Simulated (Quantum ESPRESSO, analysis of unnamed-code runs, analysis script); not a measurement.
## How much does a low cutoff cost N_i in AlN (P6_3mc)? (Quantum ESPRESSO)

Aim: the levels and formation energies of N_i in AlN (P6_3mc), first at a low plane-wave cutoff, which gives cheap structures, then at a higher one. The model is a cell of 72 host atoms with 1 N put in.

Main program and level: Quantum ESPRESSO 7.5; two cutoffs on one cell.

## (1) The structure

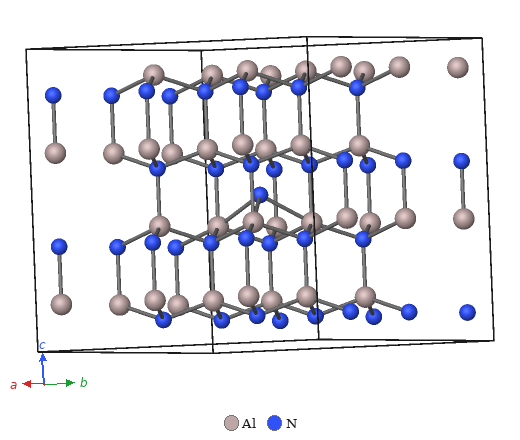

Start, viewed slightly off an axis; aluminium light grey, nitrogen blue. Bonds to atoms that aren't drawn are left out.

The cell holds 73 atoms: 36 Al and 37 N. Cell: a = 9.345 Å, b = 9.345 Å, c = 9.978 Å, α = 90.0°, β = 90.0°, γ = 120.0°. It derives from AlN (space group P6_3mc). Nearest the centre at fractional (0.667, 0.667, 0.345): N73 at 0.00 Å, Al65 at 2.03 Å, N67 at 2.03 Å, Al41 at 2.03 Å, N43 at 2.03 Å, Al33 at 2.04 Å, N35 at 2.04 Å, N68 at 2.37 Å.

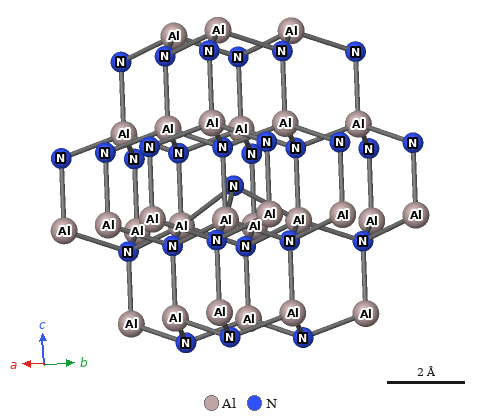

The atoms within 5 Å of the centre.

Coordinates:

```xyz
73
Lattice="9.3450 0.0000 0.0000 -4.6725 8.0930 0.0000 0.0000 0.0000 9.9778" Properties=species:S:1:pos:R:3 pbc="T T T"
Al    1.5575    0.8992    2.4901
Al    0.0000    1.7984    4.9845
N     1.5575    0.8992    4.3946
N     0.0000    1.7984    1.9002
Al    1.5575    0.8992    7.4790
Al    0.0000    1.7984    9.9734
N     1.5575    0.8992    9.3835
N     0.0000    1.7984    6.8891
Al    0.0000    3.5969    2.4901
Al   -1.5575    4.4961    4.9845
N     0.0000    3.5969    4.3946
N    -1.5575    4.4961    1.9002
Al    0.0000    3.5969    7.4790
Al   -1.5575    4.4961    9.9734
N     0.0000    3.5969    9.3835
N    -1.5575    4.4961    6.8891
Al   -1.5575    6.2945    2.4901
Al   -3.1150    7.1938    4.9845
N    -1.5575    6.2945    4.3946
N    -3.1150    7.1938    1.9002
Al   -1.5575    6.2945    7.4790
Al   -3.1150    7.1938    9.9734
N    -1.5575    6.2945    9.3835
N    -3.1150    7.1938    6.8891
Al    4.6725    0.8992    2.4901
Al    3.1150    1.7984    4.9845
N     4.6725    0.8992    4.3946
N     3.1150    1.7984    1.9002
Al    4.6725    0.8992    7.4790
Al    3.1150    1.7984    9.9734
N     4.6725    0.8992    9.3835
N     3.1150    1.7984    6.8891
Al    3.1150    3.5969    2.4901
Al    1.5575    4.4961    4.9845
N     3.1150    3.5969    4.3946
N     1.5575    4.4961    1.9002
Al    3.1150    3.5969    7.4790
Al    1.5575    4.4961    9.9734
N     3.1150    3.5969    9.3835
N     1.5575    4.4961    6.8891
Al    1.5575    6.2945    2.4901
Al    0.0000    7.1938    4.9845
N     1.5575    6.2945    4.3946
N     0.0000    7.1938    1.9002
Al    1.5575    6.2945    7.4790
Al    0.0000    7.1938    9.9734
N     1.5575    6.2945    9.3835
N     0.0000    7.1938    6.8891
Al    7.7875    0.8992    2.4901
Al    6.2300    1.7984    4.9845
N     7.7875    0.8992    4.3946
N     6.2300    1.7984    1.9002
Al    7.7875    0.8992    7.4790
Al    6.2300    1.7984    9.9734
N     7.7875    0.8992    9.3835
N     6.2300    1.7984    6.8891
Al    6.2300    3.5969    2.4901
Al    4.6725    4.4961    4.9845
N     6.2300    3.5969    4.3946
N     4.6725    4.4961    1.9002
Al    6.2300    3.5969    7.4790
Al    4.6725    4.4961    9.9734
N     6.2300    3.5969    9.3835
N     4.6725    4.4961    6.8891
Al    4.6725    6.2945    2.4901
Al    3.1150    7.1938    4.9845
N     4.6725    6.2945    4.3946
N     3.1150    7.1938    1.9002
Al    4.6725    6.2945    7.4790
Al    3.1150    7.1938    9.9734
N     4.6725    6.2945    9.3835
N     3.1150    7.1938    6.8891
N     3.1150    5.3953    3.4424
```

Screening for the image-charge correction: ε∞ = (4.51, 4.51, 4.73) along x, y and z, ε0 = (8.19, 8.19, 9.69) along x, y and z, from a response run on this crystal (DFPT, PBEsol, ph.x of Quantum ESPRESSO) at that run's own cell.

The cell's shortest repeat is 9.3 Å.

## (2) The charge states at 27 Ry

Each charge needs its own total energy at its own relaxed structure. The first state starts from small random displacements of the atoms near the defect, and the others from the structure of a charge already relaxed. A uniform background keeps charged cells neutral.

Method: Quantum ESPRESSO plane-wave DFT, PBEsol, GBRV 1.5 PBEsol potentials. One state in full; the table below says how the others differ.

pw.in

```
&CONTROL
  calculation = 'relax'
  prefix = 'pwscf'
  outdir = './tmp'
  pseudo_dir = './pseudo'
  tprnfor = .true.
  disk_io = 'low'
  nstep = 70
  forc_conv_thr = 0.0019
  etot_conv_thr = 0.0001
/
&SYSTEM
  ibrav = 0
  nat = 73
  ntyp = 2
  ecutwfc = 27
  ecutrho = 216
  nbnd = 152
  occupations = 'fixed'
  tot_charge = -3
  nosym = .true.
/
&ELECTRONS
  conv_thr = 7d-08
  electron_maxstep = 100
  mixing_beta = 0.5
/
&IONS
  ion_dynamics = 'bfgs'
/
ATOMIC_SPECIES
Al    26.9815 al_pbesol_v1.uspp.F.UPF
N     14.0070 n_pbesol_v1.2.uspp.F.UPF
CELL_PARAMETERS angstrom
   9.3449669904   -0.0000000009    0.0000000000
  -4.6724836455    8.0929788936    0.0000000000
   0.0000000000    0.0000000000    9.9778323648
ATOMIC_POSITIONS crystal
Al     0.2222222233    0.1111111100    0.2495607640
Al     0.1111111100    0.2222222233    0.4995607640
[... 30 atom lines left out ...]
Al     0.5575339564    0.4407740257    0.2514292171
Al     0.4472405067    0.5538599212    0.4961588876
N      0.5536848850    0.4476719798    0.4376809530
N      0.4454331587    0.5536512422    0.1860322879
[... 4 atom lines left out ...]
Al     0.5503821406    0.7739821029    0.2520550731
[... 1 atom line left out ...]
N      0.5607548220    0.7774893686    0.4403344431
[... 14 atom lines left out ...]
Al     0.7836707068    0.5600405655    0.4991260058
[... 6 atom lines left out ...]
Al     0.8949958244    0.7816061770    0.2493390087
Al     0.7805338918    0.8948065723    0.5009880001
N      0.8905321615    0.7836952247    0.4396929049
N      0.7763248066    0.8845055895    0.1939022676
[... 4 atom lines left out ...]
N      0.6629206960    0.6688164364    0.3462978399
K_POINTS crystal
1
0.25 0.25 0.25 1.0
```

pp_potential.in

```
&INPUTPP
  prefix = 'pwscf'
  outdir = './tmp'
  filplot = 'potential.dat'
  plot_num = 11
/
&PLOT
  nfile = 1
  filepp(1) = 'potential.dat'
  iflag = 3
  output_format = 6
  fileout = 'potential.cube'
/
```

Launch:

```bash
$ OMP_NUM_THREADS=1 mpirun -n 8 pw.x -in pw.in > pw.out
$ OMP_NUM_THREADS=1 mpirun -n 8 pp.x -in pp_potential.in > pp_potential.out
```

The log of the run:

```text
[shortened: banners, details of potentials and solvers, and blank lines are left out]
     one sub-group per band group will be used
     scalapack distributed-memory algorithm (size of sub-group:  2*  2 procs)
     bravais-lattice index     =            0
     lattice parameter (alat)  =      17.6594  a.u.
     unit-cell volume          =    5092.3587 (a.u.)^3
     number of atoms/cell      =           73
     number of atomic types    =            2
     number of electrons       =       296.00
     number of Kohn-Sham states=          152
     kinetic-energy cutoff     =      27.0000  Ry
     charge density cutoff     =     216.0000  Ry
     scf convergence threshold =      7.0E-08
     mixing beta               =       0.5000
     number of iterations used =            8  plain     mixing
     energy convergence thresh.=      1.0E-04
     force convergence thresh. =      1.9E-03
     Exchange-correlation= SLA  PW   PSX  PSC
                           (   1   4  10   8   0   0   0)
[...]
total energy              =    -987.94690289 Ry
     estimated scf accuracy    <          1.6E-09 Ry
     iteration #  7     ecut=    27.00 Ry     beta= 0.50
[...]
k = 0.2500 0.4330 0.2341 ( 12071 PWs)   bands (ev):
    -7.9633  -7.6618  -7.6226  -7.4516  -7.1944  -7.1691  -6.8061  -6.7239
[...]
highest occupied, lowest unoccupied level (ev):     8.8742   11.9211
!    total energy              =    -987.94690289 Ry
     estimated scf accuracy    <          2.2E-10 Ry
[...]
convergence has been achieved in   7 iterations
     Forces acting on atoms (cartesian axes, Ry/au):
     atom    1 type  1   force =    -0.00004161    0.00001887    0.00000035
[...]
Total force =     0.006078     Total SCF correction =     0.000019
[...]
bfgs converged in  12 scf cycles and  11 bfgs steps
[...]
End of BFGS Geometry Optimization
     Final energy             =    -987.9469028927 Ry
[...]
ATOMIC_POSITIONS (crystal)
Al               0.2233201829        0.1101731931        0.2500832567
[...]
JOB DONE.
```

The job ended after 3.2 min (8 MPI ranks of Arm Neoverse V1, shared host; peak memory 1.3 GiB; 26 min of CPU time).

The runs, on 8 MPI ranks of Arm Neoverse V1, shared host:

```csv
charge,moment held (μB),k-points,occupations,outcome,force calls,largest force component (eV/Å),time
−3,no spin,"one point at (¼, ¼, ¼)",fixed,converged,12,0.039,3.2 min
−1,no spin,"one point at (¼, ¼, ¼)",fixed,not converged,-,-,1.9 min
−1,no spin,"one point at (¼, ¼, ¼)",0.01 eV wide,converged,36,0.027,8.3 min
+1,no spin,"one point at (¼, ¼, ¼)",fixed,not converged,-,-,1.9 min
+1,no spin,"one point at (¼, ¼, ¼)",0.01 eV wide,converged,13,0.037,3.3 min
−2,1,"one point at (¼, ¼, ¼)",fixed,converged,14,0.039,7 min
0,1,"one point at (¼, ¼, ¼)",fixed,converged,10,0.035,4.8 min
```

## (3) The charge states at 40 Ry

Each charge needs its own total energy at its own relaxed structure. These runs start from structures relaxed at a lower cutoff in the same cell. A uniform background keeps charged cells neutral.

Method: Quantum ESPRESSO plane-wave DFT, PBEsol, GBRV 1.5 PBEsol potentials. One state in full; the table below says how the others differ.

pw.in

```
&CONTROL
  calculation = 'relax'
  prefix = 'pwscf'
  outdir = './tmp'
  pseudo_dir = './pseudo'
  tprnfor = .true.
  disk_io = 'low'
  nstep = 70
  forc_conv_thr = 0.00097
  etot_conv_thr = 0.0001
/
&SYSTEM
  ibrav = 0
  nat = 73
  ntyp = 2
  ecutwfc = 40
  ecutrho = 324
  nbnd = 152
  occupations = 'fixed'
  tot_charge = -3
  nosym = .true.
/
&ELECTRONS
  conv_thr = 7d-08
  electron_maxstep = 100
  mixing_beta = 0.5
/
&IONS
  ion_dynamics = 'bfgs'
/
ATOMIC_SPECIES
Al    26.9815 al_pbesol_v1.uspp.F.UPF
N     14.0070 n_pbesol_v1.2.uspp.F.UPF
CELL_PARAMETERS angstrom
   9.3449669907   -0.0000000009    0.0000000000
  -4.6724836458    8.0929788935    0.0000000000
   0.0000000000    0.0000000000    9.9778323650
ATOMIC_POSITIONS crystal
Al     0.2233201829    0.1101731931    0.2500832567
Al     0.1125628152    0.2219136112    0.4960720316
[... 30 atom lines left out ...]
Al     0.5647557530    0.4620930318    0.2628493222
Al     0.4659072904    0.5662216074    0.4864064528
N      0.5396113114    0.4109383648    0.4578116666
N      0.4348156620    0.5501153696    0.1784625631
[... 4 atom lines left out ...]
Al     0.5648564565    0.7689088469    0.2624847167
[... 1 atom line left out ...]
N      0.5395244851    0.7952399552    0.4567218413
[... 14 atom lines left out ...]
Al     0.7682009013    0.5658662332    0.4867042338
[... 1 atom line left out ...]
N      0.7830101223    0.5504769327    0.1789263313
[... 4 atom lines left out ...]
Al     0.8708670087    0.7688277390    0.2627169623
Al     0.7680934977    0.8692289088    0.4868286416
N      0.9223020194    0.7948677295    0.4573923872
[... 5 atom lines left out ...]
N      0.6664000028    0.6665382652    0.3594402438
K_POINTS crystal
1
0.25 0.25 0.25 1.0
```

pp_potential.in is that of step 2.

The log of the run:

```text
[shortened: banners, details of potentials and solvers, and blank lines are left out]
[banner, memory and clock lines left out]
     one sub-group per band group will be used
     bravais-lattice index     =            0
     lattice parameter (alat)  =      17.6594  a.u.
     unit-cell volume          =    5092.3587 (a.u.)^3
     number of atoms/cell      =           73
     number of atomic types    =            2
     number of electrons       =       296.00
     number of Kohn-Sham states=          152
     kinetic-energy cutoff     =      40.0000  Ry
     charge density cutoff     =     324.0000  Ry
     scf convergence threshold =      7.0E-08
     mixing beta               =       0.5000
     number of iterations used =            8  plain     mixing
     energy convergence thresh.=      1.0E-04
     force convergence thresh. =      9.7E-04
     Exchange-correlation= SLA  PW   PSX  PSC
                           (   1   4  10   8   0   0   0)
     nstep                     =           70
[...]
energy             new  =    -988.6246224098 Ry
     new trust radius        =       0.0019234586 bohr
[...]
ATOMIC_POSITIONS (crystal)
Al               0.2233188528        0.1101735463        0.2500851293
[...]
Self-consistent Calculation
[...]
k = 0.2500 0.4330 0.2341 ( 21770 PWs)   bands (ev):
    -7.9361  -7.6335  -7.5947  -7.4239  -7.1653  -7.1402  -6.7744  -6.6934
[...]
highest occupied, lowest unoccupied level (ev):     8.8737   11.9204
!    total energy              =    -988.62472501 Ry
[...]
convergence has been achieved in   7 iterations
     Forces acting on atoms (cartesian axes, Ry/au):
     atom    1 type  1   force =    -0.00015842    0.00017354    0.00013256
[...]
Total force =     0.003538     Total SCF correction =     0.000023
[...]
bfgs converged in   4 scf cycles and   3 bfgs steps
[...]
End of BFGS Geometry Optimization
     Final energy             =    -988.6247250081 Ry
[...]
ATOMIC_POSITIONS (crystal)
Al               0.2233094178        0.1101939559        0.2501125899
```

Run time: 1.7 min. Hardware: 8 MPI ranks; peak memory 2.1 GiB.

The runs, on 8 MPI ranks of Arm Neoverse V1, shared host:

```csv
charge,moment held (μB),k-points,occupations,outcome,force calls,largest force component (eV/Å),time
−3,no spin,"one point at (¼, ¼, ¼)",fixed,converged,4,0.023,1.7 min
−1,no spin,"one point at (¼, ¼, ¼)",0.01 eV wide,converged,7,0.016,2.7 min
+1,no spin,"one point at (¼, ¼, ¼)",0.01 eV wide,converged,10,0.023,4 min
−2,1,"one point at (¼, ¼, ¼)",fixed,converged,3,0.019,2.7 min
0,1,"one point at (¼, ¼, ¼)",fixed,converged,6,0.024,4.3 min
```

## (4) Corrections

A charged cell interacts with its periodic copies and the background. The energy of a point charge, screened by the host's static dielectric constant, removes the leading part. The potential at far atoms (Gaussian weight of 0.7 Å), less the host's and less the model's, gives a shift, which enters times the charge. Each cutoff has its own host run, band edges and elemental references.

The cutoff of 27 Ry, by state, in eV:

```csv
charge,moment (μB),"energy over the host, electrons at the valence top",point-charge term,shift at far sites,its spread,correction
−3,0,-259.883,2.348,0.154,0.076,1.885
−1,0,-266.420,0.261,0.087,0.068,0.174
+1,0,-269.385,0.261,0.028,0.102,0.289
−2,1,-262.068,1.044,0.134,0.070,0.775
0,1,-268.232,0.000,0.062,0.076,0.000
```

The cutoff of 40 Ry, by state, in eV:

```csv
charge,moment (μB),"energy over the host, electrons at the valence top",point-charge term,shift at far sites,its spread,correction
−3,0,-260.074,2.348,0.154,0.075,1.886
−1,0,-266.653,0.261,0.088,0.069,0.173
+1,0,-269.625,0.261,0.029,0.102,0.289
−2,1,-262.271,1.044,0.133,0.070,0.777
0,1,-268.457,0.000,0.064,0.077,0.000
```

## (5) Side by side

Gap and levels in eV, each from its own valence top; in brackets without the correction:

```csv
cutoff,gap,(+1/0),(0/−1),(−1/−2),(−2/−3)
27 Ry,4.038,0.865 (1.154),1.986 (1.812),4.953 (4.352),3.295 (2.185)
40 Ry,4.075,0.878 (1.168),1.978 (1.804),4.987 (4.383),3.305 (2.197)
```

Formation energies in eV, Fermi level at the valence top, the exchanged atoms taken from or given to their elements:

```csv
charge,27 Ry,40 Ry,difference
+1,3.938,3.966,0.028
0,4.803,4.844,0.041
−1,6.789,6.822,0.033
−2,11.742,11.809,0.067
−3,15.037,15.114,0.077
```

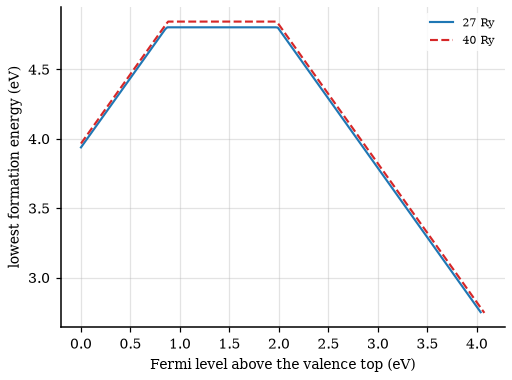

Lowest formation energy against the Fermi level, by cutoff.

## (6) What came out

| Item | Value |
| --- | --- |
| difference in the gap | 0.037 eV |
| largest difference in a level | 0.034 eV |
| largest difference in a formation energy | 0.077 eV |

The corrected levels differ by at most 0.034 eV, at (−1/−2), the gaps by 0.037 eV and the formation energies by 0.077 eV. The cutoff of 27 Ry gives (+1/0) at 0.86 and (0/−1) at 1.99 eV above the valence top, in a gap of 4.04 eV (charges −3 to +1 were run). The cutoff of 40 Ry gives (+1/0) at 0.88 and (0/−1) at 1.98 eV above the valence top, in a gap of 4.08 eV (charges −3 to +1 were run). From the first structures the second relaxations gained at most 0.003 eV. The remarks that follow take the numbers of the cutoff of 40 Ry. Of the steps between neighbouring charges, (−1/−2) (4.99 eV) lies outside the gap. Where such a step puts a carrier into a host band, it costs more at these k-points than at the band edge (no band-filling term is applied), and its value means little; where the carrier stays bound, the too small gap or a large relaxation puts the step outside. The step into charge −2 lies higher than the step out of it, so by these energies that charge is never the lowest (negative-U order). At this k-point the host supercell misses the unit cell's energy on a dense mesh by 0.016 eV an atom, so the levels may move on a mesh. The largest move off an ideal site is 0.3 Å at charge −2 and 1.4 Å at +1; each charge was relaxed from one start, so a lower structure may have been missed. At charge +1 filled and empty levels lie within 0.3 eV and only the state without spin was run, so a spin-aligned state could be lower. The added atom ends up to 1.4 Å from its starting site, where the model charge stands; other sites weren't tried, so a charge may sit in a place that isn't its lowest. The potential shift scatters over the far sites; times the charge that is up to 0.23 eV, a measure of how far the corrections hold. The elemental reference is the N2 molecule, taken at 0 K, with no correction of the binding and no zero-point energy. Core time for the states listed: 4 h with the cutoff of 27 Ry, the first from displaced ideal sites and the others chained to it, 2.1 h with the cutoff of 40 Ry from relaxed ones, on shared hosts. Two cutoffs alone don't show that the higher one is converged. What this leaves open: one k-point off the zone centre stands for the whole zone; PBEsol makes the gap too small and tends to spread out bound carriers.

[Logs are printed without paths, hosts, clocks, repeated set-up lines and the standing remarks that a program may print on its own settings, such as how far it seeks lower states.]

[Hosts, paths, dates, database ids (printed as entryN), source tags and the programs' standing remarks are cut or masked in the printed files.]

[Where a table of states has a column of steps, it counts the stored structures, which are thinned; the runs took as many ionic steps or more.]

[For some hosts the program warned that the k-mesh of the response run may be too coarse for force constants and the static dielectric constant; such warnings are not shown here.]
